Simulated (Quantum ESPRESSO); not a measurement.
# Angle-resolved view of the (001) face of LiPb (slab Li2Pb3), part 3 of 6

How far below the vacuum do the levels of the (001) face of LiPb (slab Li2Pb3) lie, and where along the normal do they sit?

Quantum ESPRESSO 7.5; DFT, PBEsol, plane waves, ultrasoft GBRV pseudopotentials, scalar-relativistic (the session's first sound run).

So far, work function, upper face (eV): step 4 (planar potential and vacuum level) 4.02.

### 5. Projected DOS and spectra

projwfc.x splits the states by atom and shell, which the spectra need, since each shell has its own cross section.

projwfc.in

```
&projwfc
  prefix = 'pes'
  outdir = './tmp'
  filpdos = 'pes'
  ngauss = 0
  degauss = 0.01102
  DeltaE = 0.05
  Emin = -28.23
  Emax = 13.77
/
```

On the command line:

```
$ OMP_NUM_THREADS=1 mpirun -n 4 projwfc.x -in projwfc.in > projwfc.out
```

Output:

```text
[banner, memory and clock lines left out]
Program PROJWFC v.7.5 starts

          URL

     ./tmp/pes.save/

     IMPORTANT: XC functional enforced from input :
     Exchange-correlation= PBESOL
                           (   1   4  10   8   0   0   0)
     Any further DFT definition will be discarded
     Please, verify this is what you really want

     Check: negative core charge=   -0.000007

     negative rho (up, down):  5.124E-02 0.000E+00

     Gaussian broadening (read from input): ngauss,degauss=   0    0.011020

     Calling projwave ....
     one sub-group per band group will be used

     linear algebra parallelized on   4 procs

  Problem Sizes
  natomwfc =           37
  nx       =           19
  nbnd     =           33
  nkstot   =           21
  npwx     =         1959
  nkb      =           72

     Atomic states used for projection
     (read from pseudopotential files):

     state #   1: atom   1 (Pb ), wfc  1 (l=2 m= 1)
     state #   2: atom   1 (Pb ), wfc  1 (l=2 m= 2)
     state #   3: atom   1 (Pb ), wfc  1 (l=2 m= 3)
     state #   4: atom   1 (Pb ), wfc  1 (l=2 m= 4)
     state #   5: atom   1 (Pb ), wfc  1 (l=2 m= 5)
     state #   6: atom   1 (Pb ), wfc  2 (l=0 m= 1)
     state #   7: atom   1 (Pb ), wfc  3 (l=1 m= 1)
     state #   8: atom   1 (Pb ), wfc  3 (l=1 m= 2)
     state #   9: atom   1 (Pb ), wfc  3 (l=1 m= 3)
     state #  10: atom   2 (Li ), wfc  1 (l=0 m= 1)
     state #  11: atom   2 (Li ), wfc  2 (l=0 m= 1)
     state #  12: atom   2 (Li ), wfc  3 (l=1 m= 1)
     state #  13: atom   2 (Li ), wfc  3 (l=1 m= 2)
     state #  14: atom   2 (Li ), wfc  3 (l=1 m= 3)
     state #  15: atom   3 (Pb ), wfc  1 (l=2 m= 1)
     state #  16: atom   3 (Pb ), wfc  1 (l=2 m= 2)
     state #  17: atom   3 (Pb ), wfc  1 (l=2 m= 3)
     state #  18: atom   3 (Pb ), wfc  1 (l=2 m= 4)
     state #  19: atom   3 (Pb ), wfc  1 (l=2 m= 5)
     state #  20: atom   3 (Pb ), wfc  2 (l=0 m= 1)
     state #  21: atom   3 (Pb ), wfc  3 (l=1 m= 1)
[...]
state #  24: atom   4 (Li ), wfc  1 (l=0 m= 1)
     state #  25: atom   4 (Li ), wfc  2 (l=0 m= 1)
     state #  26: atom   4 (Li ), wfc  3 (l=1 m= 1)
     state #  27: atom   4 (Li ), wfc  3 (l=1 m= 2)
     state #  28: atom   4 (Li ), wfc  3 (l=1 m= 3)
[...]
state #  30: atom   5 (Pb ), wfc  1 (l=2 m= 2)
     state #  31: atom   5 (Pb ), wfc  1 (l=2 m= 3)
     state #  32: atom   5 (Pb ), wfc  1 (l=2 m= 4)
     state #  33: atom   5 (Pb ), wfc  1 (l=2 m= 5)
     state #  34: atom   5 (Pb ), wfc  2 (l=0 m= 1)
     state #  35: atom   5 (Pb ), wfc  3 (l=1 m= 1)
     state #  36: atom   5 (Pb ), wfc  3 (l=1 m= 2)
     state #  37: atom   5 (Pb ), wfc  3 (l=1 m= 3)

 k =   0.0000000000  0.0000000000  0.0000000000
==== e(   1) =   -43.97292 eV ====
     psi = 0.494*[#  10]+0.494*[#  24]+0.002*[#  11]+0.002*[#  25]+0.002*[#   7]
          +0.002*[#  35]+0.001*[#  12]+0.001*[#  26]
    |psi|^2 = 1.000
==== e(   2) =   -43.97064 eV ====
     psi = 0.487*[#  10]+0.487*[#  24]+0.014*[#  21]+0.003*[#  12]+0.003*[#  26]
          +0.002*[#   7]+0.002*[#  35]
    |psi|^2 = 1.000
==== e(   3) =   -15.07108 eV ====
     psi = 0.349*[#  15]+0.325*[#   1]+0.325*[#  29]
    |psi|^2 = 1.000
==== e(   4) =   -15.02547 eV ====
     psi = 0.419*[#   4]+0.419*[#  32]+0.161*[#  18]
    |psi|^2 = 1.000
==== e(   5) =   -15.02166 eV ====
     psi = 0.500*[#   4]+0.500*[#  32]
    |psi|^2 = 1.000
==== e(   6) =   -15.00181 eV ====
     psi = 0.838*[#  18]+0.081*[#   4]+0.081*[#  32]
    |psi|^2 = 1.000
==== e(   7) =   -14.97765 eV ====
     psi = 0.498*[#   1]+0.498*[#  29]+0.002*[#  21]
    |psi|^2 = 1.000
==== e(   8) =   -14.88621 eV ====
     psi = 0.198*[#   2]+0.198*[#   3]+0.198*[#  30]+0.198*[#  31]+0.103*[#  16]
          +0.103*[#  17]
    |psi|^2 = 1.000
==== e(   9) =   -14.88621 eV ====
     psi = 0.198*[#   2]+0.198*[#   3]+0.198*[#  30]+0.198*[#  31]+0.103*[#  16]
          +0.103*[#  17]
    |psi|^2 = 1.000
==== e(  10) =   -14.86241 eV ====
     psi = 0.250*[#   2]+0.250*[#   3]+0.250*[#  30]+0.250*[#  31]
    |psi|^2 = 1.000
==== e(  11) =   -14.86241 eV ====
     psi = 0.250*[#   2]+0.250*[#   3]+0.250*[#  30]+0.250*[#  31]
    |psi|^2 = 1.000
==== e(  12) =   -14.80658 eV ====
     psi = 0.641*[#  15]+0.172*[#   1]+0.172*[#  29]+0.006*[#  12]+0.006*[#  26]

    |psi|^2 = 1.000
==== e(  13) =   -14.78054 eV ====
     psi = 0.367*[#   5]+0.367*[#  33]+0.266*[#  19]
    |psi|^2 = 1.000
==== e(  14) =   -14.77783 eV ====
     psi = 0.500*[#   5]+0.500*[#  33]
    |psi|^2 = 1.000
==== e(  15) =   -14.77035 eV ====
     psi = 0.734*[#  19]+0.133*[#   5]+0.133*[#  33]
    |psi|^2 = 1.000
==== e(  16) =   -14.77012 eV ====
     psi = 0.395*[#  16]+0.395*[#  17]+0.052*[#   2]+0.052*[#   3]+0.052*[#  30]
          +0.052*[#  31]
    |psi|^2 = 1.000
[...]
psi = 0.395*[#  16]+0.395*[#  17]+0.052*[#   2]+0.052*[#   3]+0.052*[#  30]
          +0.052*[#  31]
[...]
psi = 0.309*[#  20]+0.210*[#  11]+0.210*[#  25]+0.112*[#   6]+0.112*[#  34]
          +0.012*[#  12]+0.012*[#  26]+0.008*[#   7]+0.008*[#  35]+0.003*[#  10]
          +0.003*[#  24]
[...]
psi = 0.292*[#   6]+0.292*[#  34]+0.111*[#  12]+0.111*[#  26]+0.068*[#  11]
          +0.068*[#  25]+0.052*[#  21]+0.002*[#  10]+0.002*[#  24]
[...]
psi = 0.209*[#   6]+0.209*[#  34]+0.197*[#  12]+0.197*[#  26]+0.163*[#  20]
          +0.006*[#   7]+0.006*[#  35]+0.005*[#  15]+0.002*[#   1]+0.002*[#  29]
          +0.001*[#  11]+0.001*[#  25]
[...]
psi = 0.371*[#  21]+0.227*[#   7]+0.227*[#  35]+0.040*[#  11]+0.040*[#  25]
          +0.030*[#   6]+0.030*[#  34]+0.009*[#  12]+0.009*[#  26]+0.005*[#  10]
          +0.005*[#  24]
[...]
psi = 0.452*[#   7]+0.452*[#  35]+0.037*[#  20]+0.011*[#  12]+0.011*[#  26]
          +0.006*[#   6]+0.006*[#  34]+0.004*[#  11]+0.004*[#  25]+0.003*[#  15]
          +0.002*[#  10]+0.002*[#  24]
[...]
psi = 0.337*[#  21]+0.259*[#   7]+0.259*[#  35]+0.022*[#  12]+0.022*[#  26]
          +0.019*[#  11]+0.019*[#  25]+0.008*[#   6]+0.008*[#  34]
[...]
psi = 0.237*[#  22]+0.237*[#  23]+0.079*[#  13]+0.079*[#  14]+0.079*[#  27]
          +0.079*[#  28]+0.051*[#   8]+0.051*[#   9]+0.051*[#  36]+0.051*[#  37]

[...]
psi = 0.237*[#  22]+0.237*[#  23]+0.079*[#  13]+0.079*[#  14]+0.079*[#  27]
          +0.079*[#  28]+0.051*[#   8]+0.051*[#   9]+0.051*[#  36]+0.051*[#  37]

[...]
psi = 0.016*[#  11]+0.016*[#  25]+0.012*[#   6]+0.012*[#  34]+0.006*[#  12]
[...]
+0.001*[#   9]+0.001*[#  36]+0.001*[#  37]
[...]
psi = 0.499*[#   5]+0.499*[#  33]
[...]
psi = 0.411*[#  19]+0.295*[#   5]+0.295*[#  33]
[...]
psi = 0.303*[#   4]+0.303*[#  32]+0.194*[#   1]+0.194*[#  29]
[...]
+0.004*[#  37]+0.003*[#  22]+0.003*[#  23]
[...]
k =   0.0000000000 -0.5000000000  0.0000000000
[...]
psi = 0.610*[#  19]+0.193*[#   5]+0.193*[#  33]
[...]
psi = 0.250*[#   2]+0.250*[#   3]+0.250*[#  30]+0.250*[#  31]
[...]
psi = 0.499*[#   5]+0.499*[#  33]
[...]
psi = 0.387*[#  19]+0.306*[#   5]+0.306*[#  33]
[...]
psi = 0.309*[#   4]+0.309*[#  32]+0.189*[#   1]+0.189*[#  29]
[...]
psi = 0.243*[#   8]+0.243*[#   9]+0.243*[#  36]+0.243*[#  37]
[...]
k =   0.1000000000  0.1000000000  0.0000000000
[...]
psi = 0.349*[#  15]+0.325*[#   1]+0.325*[#  29]
[...]
psi = 0.498*[#   4]+0.498*[#  32]
[...]
psi = 0.249*[#   2]+0.249*[#   3]+0.249*[#  30]+0.249*[#  31]
[...]
psi = 0.249*[#   2]+0.249*[#   3]+0.249*[#  30]+0.249*[#  31]
[...]
psi = 0.499*[#   5]+0.499*[#  33]
[...]
k =   0.1000000000  0.2000000000  0.0000000000
[...]
psi = 0.263*[#   4]+0.263*[#  32]+0.233*[#   1]+0.233*[#  29]
[...]
psi = 0.499*[#   5]+0.499*[#  33]
[...]
psi = 0.548*[#  19]+0.223*[#   5]+0.223*[#  33]+0.003*[#  15]
[...]
k =   0.1000000000  0.3000000000  0.0000000000
[...]
psi = 0.498*[#   5]+0.498*[#  33]
[...]
psi = 0.442*[#  19]+0.278*[#   5]+0.278*[#  33]
[...]
k =   0.1000000000  0.4000000000  0.0000000000
[...]
psi = 0.249*[#   2]+0.249*[#   3]+0.249*[#  30]+0.249*[#  31]
[...]
psi = 0.499*[#   5]+0.499*[#  33]
[...]
psi = 0.374*[#  19]+0.312*[#   5]+0.312*[#  33]
[...]
psi = 0.326*[#   4]+0.326*[#  32]+0.169*[#   1]+0.169*[#  29]
[...]
k =   0.1000000000 -0.5000000000  0.0000000000
[...]
psi = 0.645*[#  19]+0.175*[#   5]+0.175*[#  33]
[...]
psi = 0.499*[#   5]+0.499*[#  33]
[...]
psi = 0.351*[#  19]+0.324*[#   5]+0.324*[#  33]
[...]
k =   0.2000000000  0.2000000000  0.0000000000
[...]
psi = 0.349*[#  15]+0.324*[#   1]+0.324*[#  29]
[...]
psi = 0.498*[#   1]+0.498*[#  29]+0.002*[#  21]
[...]
psi = 0.249*[#   2]+0.249*[#   3]+0.249*[#  30]+0.249*[#  31]
[...]
psi = 0.550*[#  19]+0.223*[#   5]+0.223*[#  33]
[...]
psi = 0.498*[#   5]+0.498*[#  33]
[...]
psi = 0.444*[#  19]+0.275*[#   5]+0.275*[#  33]+0.002*[#  15]
[...]
k =   0.2000000000  0.3000000000  0.0000000000
[...]
psi = 0.491*[#   5]+0.491*[#  33]+0.007*[#   4]+0.007*[#  32]
[...]
+0.002*[#  24]+0.001*[#  16]+0.001*[#  17]+0.001*[#  21]
[...]
k =   0.2000000000  0.4000000000  0.0000000000
[...]
psi = 0.493*[#  10]+0.493*[#  24]+0.003*[#  11]+0.003*[#  25]
[...]
psi = 0.249*[#   2]+0.249*[#   3]+0.249*[#  30]+0.249*[#  31]
[...]
+0.027*[#  30]+0.027*[#  31]+0.001*[#  11]+0.001*[#  25]
[...]
psi = 0.497*[#   5]+0.497*[#  33]
[...]
+0.001*[#  15]+0.001*[#  10]+0.001*[#  24]
[...]
+0.011*[#  23]+0.007*[#   7]+0.007*[#  35]
[...]
+0.005*[#  10]+0.005*[#  24]+0.002*[#   6]+0.002*[#  34]
[...]
+0.011*[#  11]+0.011*[#  25]
[...]
+0.004*[#  34]+0.002*[#  15]+0.001*[#  11]+0.001*[#  25]
[...]
+0.001*[#  11]+0.001*[#  25]
[...]
+0.002*[#  17]+0.001*[#  10]+0.001*[#  24]
[...]
+0.002*[#  10]+0.002*[#  24]+0.001*[#   7]+0.001*[#  35]
[...]
+0.001*[#  28]+0.001*[#   7]+0.001*[#  35]
[...]
k =   0.2000000000 -0.5000000000  0.0000000000
[...]
+0.001*[#   9]+0.001*[#  36]+0.001*[#  37]
[...]
+0.001*[#  27]+0.001*[#  28]
[...]
psi = 0.249*[#   2]+0.249*[#   3]+0.249*[#  30]+0.249*[#  31]
[...]
psi = 0.498*[#   5]+0.498*[#  33]
[...]
+0.007*[#  17]
[...]
+0.038*[#  32]
[...]
+0.002*[#  37]+0.002*[#  15]
[...]
+0.010*[#  37]+0.001*[#   4]+0.001*[#  32]
[...]
+0.008*[#  35]
[...]
+0.006*[#  24]
[...]
+0.015*[#  27]+0.015*[#  28]+0.002*[#  10]+0.002*[#  24]
[...]
+0.040*[#  13]+0.040*[#  14]+0.040*[#  27]+0.040*[#  28]
[...]
+0.024*[#  21]+0.014*[#   7]+0.014*[#  35]
[...]
+0.142*[#  23]+0.020*[#  20]+0.018*[#   6]+0.018*[#  34]
[...]
+0.001*[#  24]
[...]
+0.007*[#  13]+0.007*[#  14]+0.007*[#  27]+0.007*[#  28]+0.005*[#   8]
          +0.005*[#   9]+0.005*[#  36]+0.005*[#  37]
[...]
+0.084*[#  26]+0.021*[#  11]+0.021*[#  25]+0.021*[#   8]+0.021*[#   9]
          +0.021*[#  36]+0.021*[#  37]+0.003*[#  19]+0.001*[#  22]+0.001*[#  23]

[...]
+0.011*[#   9]+0.011*[#  36]+0.011*[#  37]+0.009*[#  13]+0.009*[#  14]
          +0.009*[#  27]+0.009*[#  28]+0.003*[#  10]+0.003*[#  24]+0.001*[#  12]
          +0.001*[#  26]+0.001*[#  19]
[...]
+0.047*[#  14]+0.047*[#  27]+0.047*[#  28]+0.014*[#   8]+0.014*[#   9]
          +0.014*[#  36]+0.014*[#  37]
[...]
k =   0.3000000000  0.3000000000  0.0000000000
[...]
+0.002*[#  14]+0.002*[#  27]+0.002*[#  28]+0.001*[#  11]+0.001*[#  25]

[...]
psi = 0.349*[#  15]+0.323*[#   1]+0.323*[#  29]
[...]
+0.122*[#  17]
    |psi|^2 = 1.000
==== e(   5) =   -14.94197 eV ====
     psi = 0.185*[#   2]+0.185*[#   3]+0.185*[#  30]+0.185*[#  31]+0.125*[#  16]
          +0.125*[#  17]+0.001*[#  13]+0.001*[#  14]+0.001*[#  27]+0.001*[#  28]
          +0.001*[#   4]+0.001*[#  32]
    |psi|^2 = 1.000
==== e(   6) =   -14.91168 eV ====
     psi = 0.248*[#   2]+0.248*[#   3]+0.248*[#  30]+0.248*[#  31]+0.002*[#   5]
          +0.002*[#  33]+0.001*[#  19]
    |psi|^2 = 1.000
==== e(   7) =   -14.91062 eV ====
     psi = 0.248*[#   2]+0.248*[#   3]+0.248*[#  30]+0.248*[#  31]+0.002*[#  18]

    |psi|^2 = 1.000
==== e(   8) =   -14.89282 eV ====
     psi = 0.465*[#   1]+0.465*[#  29]+0.033*[#   5]+0.033*[#  33]+0.002*[#  21]

    |psi|^2 = 1.000
==== e(   9) =   -14.88938 eV ====
     psi = 0.741*[#  19]+0.124*[#   5]+0.124*[#  33]+0.002*[#  11]+0.002*[#  25]

    |psi|^2 = 1.000
==== e(  10) =   -14.87856 eV ====
     psi = 0.465*[#   5]+0.465*[#  33]+0.033*[#   1]+0.033*[#  29]+0.001*[#  12]
          +0.001*[#  26]
    |psi|^2 = 1.000
==== e(  11) =   -14.87608 eV ====
     psi = 0.372*[#   5]+0.372*[#  33]+0.250*[#  19]+0.002*[#  12]+0.002*[#  26]

    |psi|^2 = 1.000
==== e(  12) =   -14.81612 eV ====
     psi = 0.375*[#  16]+0.375*[#  17]+0.061*[#   2]+0.061*[#   3]+0.061*[#  30]
          +0.061*[#  31]
```

The job ended after 1.6 s (4 MPI ranks of Intel Xeon Platinum 8488C (Sapphire Rapids), shared host; 5.8 s of CPU time).

Numbers from this step:

```
zero of energy                                 : Fermi level
share of occupied states in no projected shell : 0.0014 of the occupied states in the window
DOS at the Fermi level                         : 2.275 states/eV/cell
```

The DOS has structure finer than the step of the table below, so its rows give means over 2.5 eV, whole bins alone (the curve runs from -18.8 to 3.73 eV). Peaks (eV: height): total -16.67: 83.4; Pb 6p -1.87: 2.69, -0.87: 2.42, 1.53: 2.56, 2.43: 2.2; Pb 6s -8.77: 1.51, -8.27: 1.65, -7.97: 1.75, -7.47: 1.62; Li 2p -8.77: 0.795, -8.27: 0.603, -1.87: 0.585, 3.63: 0.906; Li 2s -10.27: 0.201, -1.97: 0.176, 2.73: 0.189, 3.53: 0.582.

DOS against E, zero at the Fermi level; means over each step; values in states/eV/cell:

```
E (eV)   total    Pb 6p    Pb 6s    Li 2p    Li 2s    Pb 5d
 -17.5    11.9  0.00941  0.00264   0.0199  0.00591     11.9
 -15.0  0.0656   6.9e-5   9.2e-6   5.3e-5   2.9e-6   0.0655
 -12.5       0        0        0        0        0        0
 -10.0   0.784   0.0473    0.425    0.216   0.0926  0.00238
  -7.5    1.55    0.115     1.16    0.256   0.0123  0.00490
  -5.0  0.0791   0.0144   0.0608  0.00121  0.00266        0
  -2.5    1.89     1.38   0.0927    0.304    0.106  0.00490
   0.0    2.32     1.76    0.214    0.262   0.0542  0.00672
```

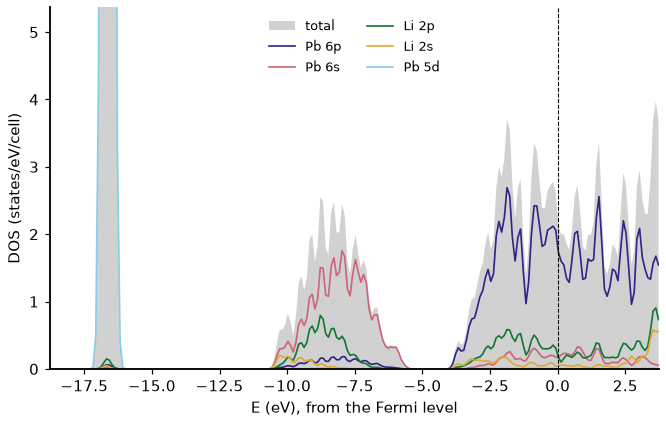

DOS against E. The peaks of deep states run off the scale.

Sums over each group's atoms; a table of it gives point samples, which can step over narrow peaks. DOS of the group against E, zero at the Fermi level; 7 of 13 lines; values in states/eV:

```
E (eV)  layer 1: Pb 6p  other layers: Pb 6p  layer 3: Pb 6p  layer 1: Pb 6s  other layers: Pb 6s  layer 3: Pb 6s  layer 2: Li 2p
   -12               0                    0               0               0                    0               0               0
   -10          0.0120               0.0120          0.0160          0.0720               0.0720           0.211          0.0704
    -8          0.0535               0.0535          0.0574           0.636                0.636           0.323           0.227
    -6         0.00612              0.00612         0.00478          0.0930               0.0930           0.111          6.7e-4
    -4         0.00404              0.00404          0.0221               0                    0               0         0.00117
    -2           0.729                0.729           0.871          0.0666               0.0666          0.0587           0.258
     0           0.692                0.692           0.445          0.0448               0.0448          0.0983           0.105
     2           0.503                0.503           0.338          0.0299               0.0299          0.0310          0.0847
```

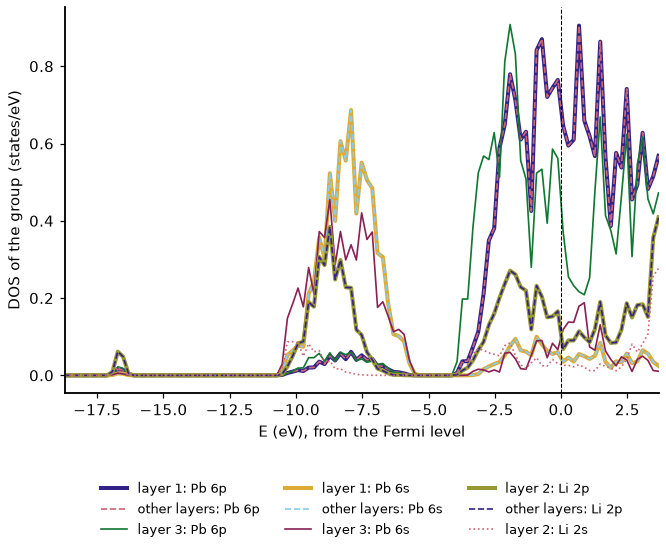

DOS of the group, plotted against E.

Simulated valence spectra by photon energy, shown to 13 eV, since a deeper line would dwarf them at some energies; the 100 % can be that line's tail at the edge; this run's widths, added to any smearing of the DOS itself: Gaussian 0.35 eV, Lorentzian 0.1 eV plus 0.03 an eV of depth. Intensity against binding energy, zero at the Fermi level; values in % of the maximum within 13 eV:

| binding energy (eV) | 21.2 eV | 40.8 eV | 1486.7 eV | 9251.7 eV |
| --- | --- | --- | --- | --- |
| 0 | 47.6 | 48.8 | 42.2 | 38.6 |
| 2 | 97.1 | 94.7 | 81.0 | 75.7 |
| 4 | 5.42 | 13.0 | 11.0 | 6.51 |
| 6 | 4.31 | 13.2 | 28.0 | 24.2 |
| 8 | 20.5 | 27.8 | 99.6 | 99.8 |
| 10 | 8.20 | 36.3 | 46.0 | 32.4 |
| 12 | - | 61.8 | 49.1 | 15.9 |

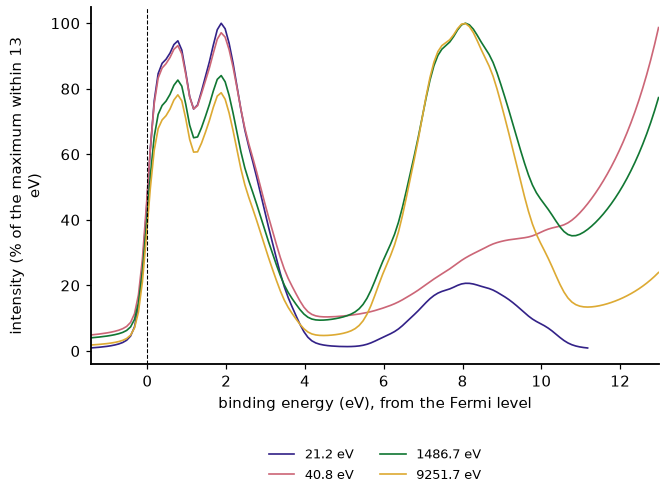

Intensity, plotted against binding energy.

Maxima picked by a test of local sharpness, so broad peaks and shoulders can be missing; peaks within 0.45 eV of a curve's cut are left out. Valence peaks, by row:

```csv
photon energy (eV),binding energy (eV),height (% of the maximum within 13 eV),main shell,its share (%)
21.2,8.098,20.67,Pb 6s,61.42
21.2,1.898,100,Pb 6p,94.05
21.2,0.7481,94.75,Pb 6p,95.15
40.8,16.65,11330,Pb 5d,99.99
40.8,1.898,97.15,Pb 6p,85.02
40.8,0.7481,93.25,Pb 6p,87.63
1487,16.65,8781,Pb 5d,99.99
1487,8.048,100,Pb 6s,79.29
1487,1.848,84.12,Pb 6p,77.19
1487,0.7981,82.69,Pb 6p,74.46
9252,16.65,2652,Pb 5d,99.96
9252,8.048,100,Pb 6s,90.84
9252,1.848,78.92,Pb 6p,80.4
9252,0.7981,78.18,Pb 6p,76.82
```

(Part 3 of 6 ends here.)

[Logs are printed without paths, hosts, clocks, repeated set-up lines and the standing remarks that a program may print on its own settings, such as how far it seeks lower states.]

[Hosts, paths, dates, database ids (printed as entryN), source tags and the programs' standing remarks are cut or masked in the printed files.]

[Maps of the electrostatic potential energy from the unnamed code leave out the sawtooth potential of an applied field or a dipole correction, so their vacuum need not be flat; work functions include it.]
